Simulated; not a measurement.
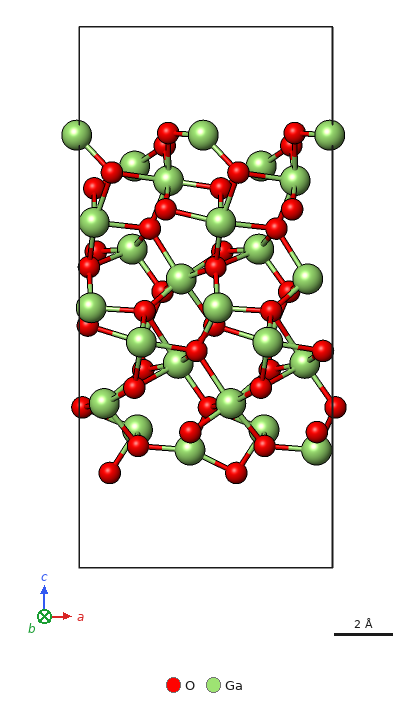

The structure (ball-and-stick view of the 2 × 1 repeat of the cell, with the vacuum cut short, along the b axis). An atom can appear more than once, as a periodic image.

Single-point calculation, with input and output: Ga₂O₃ (part 1 of 2)

Ga₂O₃ (slab, 30 atoms in the cell), computed with DFT, r2SCAN, plane waves, PAW, no spin polarisation.

The structure derives from an entry of the Crystallography Open Database.

Input file:
```yaml
crystal:
  lattice:
    - [4.9846047138, 0.0, 0.0]
    - [-2.4923023569, 4.7060489939, 0.0]
    - [0.0, 0.0, 26.8969531028]
  atoms:
    - { symbol: O, position: [0.2399425564, 0.92203126, 0.2731376084] }
    - { symbol: Ga, position: [0.8738322622, 0.7534303752, 0.3027487509] }
    - { symbol: O, position: [0.4631612612, 0.57093762, 0.3080610826] }
    - { symbol: O, position: [0.8770763429, 0.0893969086, 0.3260333249] }
    - { symbol: Ga, position: [0.4588654713, 0.9318233937, 0.3289132952] }
    - { symbol: O, position: [1.0240216983, 0.6282987702, 0.3579659859] }
    - { symbol: Ga, position: [0.1968043676, 0.3594214421, 0.3629856071] }
    - { symbol: O, position: [0.4338403016, 0.1652407983, 0.3835077284] }
    - { symbol: O, position: [0.5042034613, 0.6711634656, 0.4063166294] }
    - { symbol: Ga, position: [0.7810880262, 0.5315606528, 0.4150035619] }
    - { symbol: O, position: [0.9252831379, 0.2459424216, 0.4310495443] }
    - { symbol: Ga, position: [0.4896482997, 0.9591992735, 0.4423650095] }
    - { symbol: O, position: [0.0668685667, 0.7994404341, 0.4639098723] }
    - { symbol: O, position: [0.5160795714, 0.3151658929, 0.4826017446] }
    - { symbol: Ga, position: [0.0931746941, 0.1714228812, 0.4868734437] }
    - { symbol: O, position: [0.6575495107, 0.8817603172, 0.5077465643] }
    - { symbol: Ga, position: [0.8046011918, 0.5961286133, 0.5242313285] }
    - { symbol: O, position: [0.0755100056, 0.4337486886, 0.5396689544] }
    - { symbol: O, position: [0.1298811816, 0.942324392, 0.5596796128] }
    - { symbol: Ga, position: [0.4178023621, 0.812187971, 0.562813348] }
    - { symbol: O, position: [0.5569061858, 0.5132065553, 0.5894076734] }
    - { symbol: Ga, position: [0.1173314648, 0.2344156991, 0.5974479016] }
    - { symbol: O, position: [0.6814797538, 0.0602752954, 0.6143124477] }
    - { symbol: O, position: [0.1178104834, 0.5573374495, 0.6414533487] }
    - { symbol: Ga, position: [0.7043994342, 0.4356314712, 0.651516454] }
    - { symbol: O, position: [0.2569029992, 0.1276251091, 0.6620007068] }
    - { symbol: Ga, position: [0.4366845112, 0.8606850337, 0.6703700975] }
    - { symbol: O, position: [0.6744481351, 0.6930443412, 0.6968588954] }
    - { symbol: O, position: [0.7017493077, 0.1870283356, 0.7130540509] }
    - { symbol: Ga, position: [-0.0213906529, 0.0612369233, 0.7103482106] }
basis:
  ecutwfc: 500
kpoints:
  mp_grid: { grid: [6, 6, 1] }
hamiltonian:
  xc: r2scan
scf:
  occupations: { method: gaussian, width: 0.05 }
  mixing: { algorithm: msr1, beta: 0.9 }
output:
  forces: true
  eigenvalues: true
efield:
  axis: 3
  dipole_correction: true
  ramp_width: 0.04
```

Run on 4 threads of Intel Xeon (Granite Rapids), 32 GiB of memory available, shared host.

Launch command:
```bash
dft run input.yaml --threads 4 --pin off --max-ram 10240MiB --backend cpu --events-out ev --progress --plain --runs-dir out
```

What the program printed:
```
Engine: dft, x86_64-unknown-linux-gnu
Pseudopotentials: kind: paw
Pseudopotential: O, paw, valence charge 6, recommended cutoff 500 eV (meta_gga), O.paw
Pseudopotential: Ga, paw, valence charge 13, recommended cutoff 500 eV (meta_gga), Ga.paw
Functional definition: r2SCAN
  parameter k0 = 0.174
  parameter k1 = 0.065
  parameter a1 = 4.9479
  exchange = r2scan_x(k0 = k0, k1 = k1, a1 = a1)
  correlation = r2scan_c
Crystal: 30 atoms, lattice volume = 630.943 Å³
Basis set: ecut = 500 eV, 15999 PW (Γ), exchange–correlation on 160×160×800 points (64 copies of the dense FFT grid, shifted against one another)
Bands: 162, of which v1, the nominal top of the filled ones, is band 132 counted from 1 (131 counted from 0)
Symmetry: 1 space group operations
Space group: P1 (ITA 1), of the structure as read, at distance tolerance 8.6e-5 Å
k-points: 20 of 36 (time reversal used)
Non-local potential: O, projectors of the file, l = 0: 2, l = 1: 2, l = 2: 1
Non-local potential: Ga, projectors of the file, l = 0: 2, l = 1: 2, l = 2: 3, l = 3: 1
PAW form: soft (Blöchl's): semilocal exchange-correlation on the pseudo side does not see the compensation charge
PAW frozen core: O, regenerated for the run's functional (the file was generated under x = pbe(κ = 0.804, μ = 0.2195149727645171), c = pbe(β = 0.06672455060314922))
PAW frozen core: Ga, regenerated for the run's functional (the file was generated under x = pbe(κ = 0.804, μ = 0.2195149727645171), c = pbe(β = 0.06672455060314922))
PAW one-centre angular grid: O, 302 points (default); XC on 160 Gauss nodes
PAW one-centre angular grid: Ga, 590 points (default); XC on 160 Gauss nodes
Initial density: superposition of atomic densities (neutral atoms: chi_scale 0, normalization atom), corrected by the library's trained network
Initial wavefunctions: pseudopotential atomic-orbital guess
Functional: x = r2scan, c = r2scan; τ floored in thin density (d = 2e-4 eV/Å³)
SCF iter   1: F=—  HF=-55725.521730 eV  |F-HF|=—  |Δ(HF+E_count)|=         —  Δρ=1.26e-2  dr2=4.95e0  dr2_τ=1.25e0  ethr=1.77e-3  p=0.235 e·Å  D=6.73e-2 V/Å  ΔV_dip=-1.81 eV  dr2_dipole=3.65e0  V_vac-E_F(+/−)=5.29/7.10 eV  ⟨swp⟩=7.0  Hψ=12937  notcnv=0  defer=416
efield: sawtooth ramp at fractional position 0.9731 (placed from the atoms, in the widest stretch of the axis that holds none; the zero of the levels goes with the place), width 0.0400; the density the first Hamiltonian is built on has a dipole p = 0.235 e·Å; the dipole correction subtracts the counter field D = 6.73e-2 V/Å, which shifts the + side's vacuum level by -1.81 eV against the − side's; the planar-averaged density in the ramp window peaks in size at 1.2e-5 e/Å³
preconditioner: auto → Resta (q_TF=auto, 2.360 Å⁻¹)  ε∞=2.8  [insulator: Δε(μ)=1.227 eV  Ē_g=18.123 eV  σ=0.050 eV  W_gap=1.00  n_scr=122 (ndim 8)  ℏωp=24.0 eV  f_vac=0.506  D(μ)=0.00/eV (n_scr^D=0)  ε∞_Penn≈2.8  vacuum switching on, ρ_ref=2.4e-2 e/Å³]
SCF iter   2: F=—  HF=-55792.075796 eV  |F-HF|=—  |Δ(HF+E_count)|=    6.66e1  Δρ=1.82e-1  dr2=4.29e3  dr2_τ=1.55e1  ethr=1.77e-3  p=2.024 e·Å  D=5.81e-1 V/Å  ΔV_dip=-15.62 eV  dr2_dipole=4.62e3  V_vac-E_F(+/−)=-4.08/11.54 eV  ⟨swp⟩=5.3  Hψ=7135  notcnv=0  defer=439  recentre
preconditioner: auto → LDOS  [metal: Δε(μ)=0.024 eV  Ē_g=16.436 eV  σ=0.050 eV  W_gap=0.26  n_scr=122 (ndim 8)  ℏωp=24.0 eV  f_vac=0.508  D(μ)=8.36/eV (n_scr^D=46)  β=0.9 kept]
SCF iter   3: F=—  HF=-55726.079632 eV  |F-HF|=—  |Δ(HF+E_count)|=    6.60e1  Δρ=1.20e-2  dr2=4.88e0  dr2_τ=9.00e-3  ethr=1.77e-3  p=0.245 e·Å  D=7.03e-2 V/Å  ΔV_dip=-1.89 eV  dr2_dipole=3.60e0  V_vac-E_F(+/−)=5.30/7.19 eV  ⟨swp⟩=3.8  Hψ=6329  notcnv=0  defer=462
SCF iter   4: F=—  HF=-55725.886368 eV  |F-HF|=—  |Δ(HF+E_count)|=   1.93e-1  Δρ=1.05e-2  dr2=4.14e0  dr2_τ=1.49e-2  ethr=1.77e-3  p=0.266 e·Å  D=7.62e-2 V/Å  ΔV_dip=-2.05 eV  dr2_dipole=3.29e0  V_vac-E_F(+/−)=5.35/7.40 eV  ⟨swp⟩=1.2  Hψ=3745  notcnv=0  defer=482
SCF iter   5: F=—  HF=-55725.600970 eV  |F-HF|=—  |Δ(HF+E_count)|=   2.85e-1  Δρ=7.53e-3  dr2=2.48e0  dr2_τ=8.51e-3  ethr=1.57e-3  p=0.327 e·Å  D=9.37e-2 V/Å  ΔV_dip=-2.52 eV  dr2_dipole=2.09e0  V_vac-E_F(+/−)=5.19/7.71 eV  ⟨swp⟩=2.0  Hψ=3786  notcnv=0  defer=486
SCF iter   6: F=—  HF=-55726.668588 eV  |F-HF|=—  |Δ(HF+E_count)|=    1.07e0  Δρ=4.79e-2  dr2=7.57e1  dr2_τ=6.34e-1  ethr=9.41e-4  p=0.469 e·Å  D=1.35e-1 V/Å  ΔV_dip=-3.62 eV  dr2_dipole=5.48e1  V_vac-E_F(+/−)=4.56/8.19 eV  ⟨swp⟩=3.7  Hψ=6643  notcnv=0  defer=502  recentre
SCF iter   7: F=—  HF=-55727.122059 eV  |F-HF|=—  |Δ(HF+E_count)|=   4.53e-1  Δρ=4.86e-2  dr2=7.73e1  dr2_τ=6.85e-1  ethr=9.41e-4  p=0.491 e·Å  D=1.41e-1 V/Å  ΔV_dip=-3.79 eV  dr2_dipole=5.57e1  V_vac-E_F(+/−)=4.47/8.27 eV  ⟨swp⟩=2.7  Hψ=4255  notcnv=0  defer=492
SCF iter   8: F=—  HF=-55725.698429 eV  |F-HF|=—  |Δ(HF+E_count)|=    1.42e0  Δρ=7.69e-3  dr2=3.69e0  dr2_τ=3.02e-2  ethr=9.41e-4  p=0.358 e·Å  D=1.03e-1 V/Å  ΔV_dip=-2.76 eV  dr2_dipole=2.95e0  V_vac-E_F(+/−)=4.91/7.66 eV  ⟨swp⟩=4.0  Hψ=7576  notcnv=0  defer=500
SCF iter   9: F=—  HF=-55725.475903 eV  |F-HF|=—  |Δ(HF+E_count)|=   2.23e-1  Δρ=5.11e-3  dr2=2.51e-1  dr2_τ=6.70e-3  ethr=9.41e-4  p=0.397 e·Å  D=1.14e-1 V/Å  ΔV_dip=-3.06 eV  dr2_dipole=4.34e-2  V_vac-E_F(+/−)=4.81/7.88 eV  ⟨swp⟩=3.0  Hψ=4285  notcnv=0  defer=484
SCF iter  10: F=—  HF=-55725.482819 eV  |F-HF|=—  |Δ(HF+E_count)|=   6.92e-3  Δρ=5.74e-3  dr2=2.00e0  dr2_τ=1.62e-2  ethr=9.49e-5  p=0.410 e·Å  D=1.18e-1 V/Å  ΔV_dip=-3.16 eV  dr2_dipole=1.67e0  V_vac-E_F(+/−)=4.68/7.84 eV  ⟨swp⟩=3.5  Hψ=3982  notcnv=0  defer=485  recentre
SCF iter  11: F=—  HF=-55725.469465 eV  |F-HF|=—  |Δ(HF+E_count)|=   1.34e-2  Δρ=5.73e-3  dr2=1.62e0  dr2_τ=1.39e-2  ethr=9.49e-5  p=0.446 e·Å  D=1.28e-1 V/Å  ΔV_dip=-3.44 eV  dr2_dipole=1.31e0  V_vac-E_F(+/−)=4.42/7.86 eV  ⟨swp⟩=2.6  Hψ=3885  notcnv=0  defer=480
SCF iter  12: F=—  HF=-55725.472517 eV  |F-HF|=—  |Δ(HF+E_count)|=   3.05e-3  Δρ=6.39e-3  dr2=1.86e0  dr2_τ=1.29e-2  ethr=9.49e-5  p=0.461 e·Å  D=1.32e-1 V/Å  ΔV_dip=-3.56 eV  dr2_dipole=1.45e0  V_vac-E_F(+/−)=4.31/7.86 eV  ⟨swp⟩=1.9  Hψ=2804  notcnv=0  defer=480
SCF iter  13: F=—  HF=-55725.452082 eV  |F-HF|=—  |Δ(HF+E_count)|=   2.04e-2  Δρ=1.94e-3  dr2=1.45e-1  dr2_τ=1.26e-3  ethr=9.49e-5  p=0.507 e·Å  D=1.45e-1 V/Å  ΔV_dip=-3.91 eV  dr2_dipole=1.05e-1  V_vac-E_F(+/−)=4.00/7.91 eV  ⟨swp⟩=3.0  Hψ=2919  notcnv=0  defer=480
SCF iter  14: F=—  HF=-55725.448697 eV  |F-HF|=—  |Δ(HF+E_count)|=   3.38e-3  Δρ=9.34e-4  dr2=2.34e-2  dr2_τ=1.71e-4  ethr=5.51e-5  p=0.496 e·Å  D=1.42e-1 V/Å  ΔV_dip=-3.83 eV  dr2_dipole=1.44e-2  V_vac-E_F(+/−)=4.08/7.91 eV  ⟨swp⟩=2.5  Hψ=4118  notcnv=0  defer=475
SCF iter  15: F=—  HF=-55725.447060 eV  |F-HF|=—  |Δ(HF+E_count)|=   1.64e-3  Δρ=6.89e-4  dr2=9.61e-3  dr2_τ=1.38e-4  ethr=8.86e-6  p=0.494 e·Å  D=1.42e-1 V/Å  ΔV_dip=-3.81 eV  dr2_dipole=6.45e-3  V_vac-E_F(+/−)=4.10/7.92 eV  ⟨swp⟩=2.0  Hψ=4296  notcnv=0  defer=475
SCF iter  16: F=—  HF=-55725.446827 eV  |F-HF|=—  |Δ(HF+E_count)|=   2.33e-4  Δρ=5.66e-4  dr2=9.81e-3  dr2_τ=7.55e-5  ethr=3.64e-6  p=0.495 e·Å  D=1.42e-1 V/Å  ΔV_dip=-3.82 eV  dr2_dipole=7.30e-3  V_vac-E_F(+/−)=4.10/7.92 eV  ⟨swp⟩=2.0  Hψ=3991  notcnv=0  defer=475
SCF iter  17: F=—  HF=-55725.446562 eV  |F-HF|=—  |Δ(HF+E_count)|=   2.65e-4  Δρ=1.82e-4  dr2=6.93e-4  dr2_τ=6.87e-6  ethr=3.64e-6  p=0.492 e·Å  D=1.41e-1 V/Å  ΔV_dip=-3.80 eV  dr2_dipole=4.81e-4  V_vac-E_F(+/−)=4.12/7.92 eV  ⟨swp⟩=1.6  Hψ=2781  notcnv=0  defer=475
SCF iter  18: F=—  HF=-55725.446587 eV  |F-HF|=—  |Δ(HF+E_count)|=   2.54e-5  Δρ=7.62e-5  dr2=2.94e-4  dr2_τ=3.22e-6  ethr=2.62e-7  p=0.491 e·Å  D=1.41e-1 V/Å  ΔV_dip=-3.79 eV  dr2_dipole=2.16e-4  V_vac-E_F(+/−)=4.13/7.92 eV  ⟨swp⟩=2.0  Hψ=3381  notcnv=0  defer=475
SCF iter  19: F=—  HF=-55725.446589 eV  |F-HF|=—  |Δ(HF+E_count)|=   1.94e-6  Δρ=2.92e-5  dr2=1.81e-5  dr2_τ=2.40e-7  ethr=1.11e-7  p=0.491 e·Å  D=1.41e-1 V/Å  ΔV_dip=-3.79 eV  dr2_dipole=9.39e-6  V_vac-E_F(+/−)=4.13/7.92 eV  ⟨swp⟩=1.1  Hψ=2777  notcnv=0  defer=475
SCF iter  20: F=—  HF=-55725.446461 eV  |F-HF|=—  |Δ(HF+E_count)|=   1.28e-4  Δρ=2.07e-5  dr2=4.45e-6  dr2_τ=1.27e-7  ethr=6.87e-9  p=0.491 e·Å  D=1.41e-1 V/Å  ΔV_dip=-3.79 eV  dr2_dipole=2.11e-6  V_vac-E_F(+/−)=4.13/7.92 eV  ⟨swp⟩=2.0  Hψ=4742  notcnv=0  defer=475
SCF iter  21: F=—  HF=-55725.446462 eV  |F-HF|=—  |Δ(HF+E_count)|=   7.55e-7  Δρ=1.30e-5  dr2=1.11e-6  dr2_τ=5.00e-8  ethr=1.69e-9  p=0.491 e·Å  D=1.41e-1 V/Å  ΔV_dip=-3.79 eV  dr2_dipole=3.07e-8  V_vac-E_F(+/−)=4.13/7.92 eV  ⟨swp⟩=2.0  Hψ=4491  notcnv=0  defer=475
SCF iter  22: F=—  HF=-55725.446462 eV  |F-HF|=—  |Δ(HF+E_count)|=   2.60e-7  Δρ=1.06e-5  dr2=1.69e-6  dr2_τ=3.35e-8  ethr=4.22e-10  p=0.491 e·Å  D=1.41e-1 V/Å  ΔV_dip=-3.79 eV  dr2_dipole=8.28e-7  V_vac-E_F(+/−)=4.13/7.92 eV  ⟨swp⟩=2.3  Hψ=5185  notcnv=0  defer=476
SCF iter  23: F=—  HF=-55725.446462 eV  |F-HF|=—  |Δ(HF+E_count)|=   1.38e-9  Δρ=6.99e-6  dr2=5.58e-7  dr2_τ=8.65e-9  ethr=4.22e-10  p=0.491 e·Å  D=1.41e-1 V/Å  ΔV_dip=-3.79 eV  dr2_dipole=2.06e-7  V_vac-E_F(+/−)=4.13/7.92 eV  ⟨swp⟩=2.0  Hψ=3645  notcnv=0  defer=476
SCF iter  24: F=—  HF=-55725.446462 eV  |F-HF|=—  |Δ(HF+E_count)|=   2.51e-8  Δρ=5.21e-6  dr2=2.13e-7  dr2_τ=5.68e-9  ethr=2.11e-10  p=0.491 e·Å  D=1.41e-1 V/Å  ΔV_dip=-3.79 eV  dr2_dipole=1.64e-8  V_vac-E_F(+/−)=4.13/7.92 eV  ⟨swp⟩=2.0  Hψ=3099  notcnv=0  defer=476
SCF iter  25: F=—  HF=-55725.446462 eV  |F-HF|=—  |Δ(HF+E_count)|=   2.36e-8  Δρ=4.01e-6  dr2=1.15e-7  dr2_τ=3.99e-9  ethr=8.08e-11  p=0.491 e·Å  D=1.41e-1 V/Å  ΔV_dip=-3.79 eV  dr2_dipole=1.53e-9  V_vac-E_F(+/−)=4.13/7.92 eV  ⟨swp⟩=2.0  Hψ=3825  notcnv=0  defer=476
SCF iter  26: F=-55725.446462 eV  HF=-55725.446462 eV  |F-HF|=2.85e-9  |Δ(HF+E_count)|=   1.27e-8  Δρ=2.68e-6  dr2=5.09e-8  dr2_τ=1.48e-9  ethr=3.79e-11  p=0.491 e·Å  D=1.41e-1 V/Å  ΔV_dip=-3.79 eV  dr2_dipole=2.46e-9  V_vac-E_F(+/−)=4.13/7.92 eV  ⟨swp⟩=20.1  Hψ=19158  notcnv=0
SCF 1 converged in 26 iterations: F = -55725.446462 eV  dr2 = 5.09e-8
  greatest PAW one-centre occupation: 0.997 electrons in one spin orbital (limit 2), on the Ga atom at site 26 (counted from 0), in its partial waves of l = 2
```

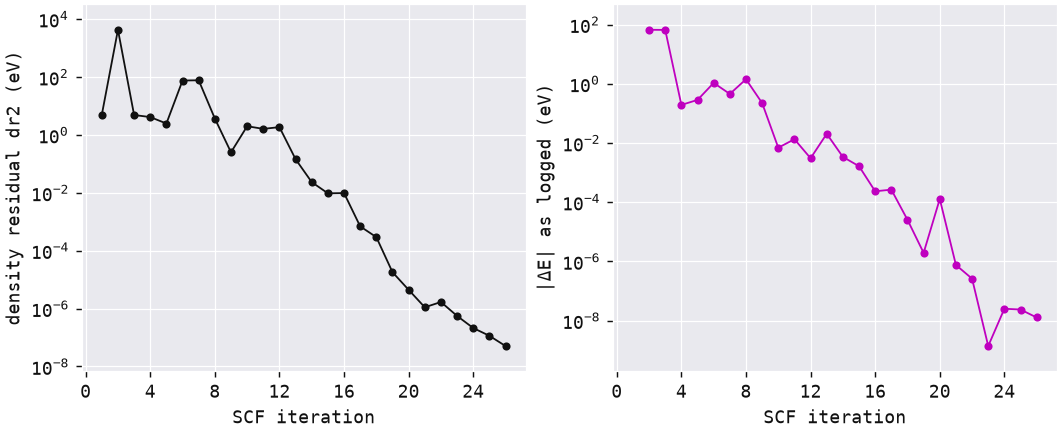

Convergence of the self-consistent field: density residual dr2 and size of the energy change against the SCF iteration. The residual falls unevenly and jumps up by a factor of two or more 3 times on the way down.

```
SCF converged after 26 iterations
Free energy (F): -55725.446462 eV
Harris-Foulkes:  -55725.446462 eV  (|F-HF|=2.85e-9)
Internal energy: -55725.433076 eV  (E = F + TS)
E sigma→0 (E₀):  -55725.439769 eV
Entropy (-TS):   -0.013386 eV (-0.446 meV/atom)
Fermi energy:    1.445221 eV
Dipole field:    D = 0.140836 V/Å  (p = 0.491069 e·Å, saw-weighted, corrected)
Work function:   Φ+ = 4.1333 eV   Φ− = 7.9214 eV
Levels:          The Fermi level and band energies are counted from a zero that moves with the ramp; work functions are not
--- Per-component energies (eV) ---
  E_band       = -2479.504782
  E_kinetic    = 4574.971555
  E_local      = -376330.580770  (includes V_loc(G=0)·N_el)
  E_nonlocal   = 6085.968026
  E_hartree    = 185801.683294
  E_xc         = -2052.027607
  E_vxc        = -2590.851582  (∫ρ·V_xc dr)
  E_paw        = -27046.577057  (= ΣΔE_a)
  E_vpaw       = -5969.899951  (= ΣTr[D̂ρ^β])
  E_aug_tail   = 0.017824  (compensation charges beyond the density's cutoff)
  E_vtau       = 156.105957  (kinetic-family band-sum trace: ∫τ·v_τ [+ j·A + Jᵃ·Aᵃ] dr)
  E_efield     = 0.034580  (sawtooth field / dipole correction)
  E_vefield    = -8.591552  (∫n·V_field dr)
  E_ewald      = 153249.488853
  E_core_change = -8.411775  (= ΣΔE_core)
  E_smearing   = -0.013386  (= −TS)
  E_closure    = 0.000000  (closes the sum)
  Σ components = -55725.446462   (vs F -55725.446462, Δ=0.00e0)
```

Timing: the run behind this (30 atoms in its input) needed 1.7 min on 4 threads of Intel Xeon 6975P-C (Granite Rapids). The machine was shared, and the program was a development build.
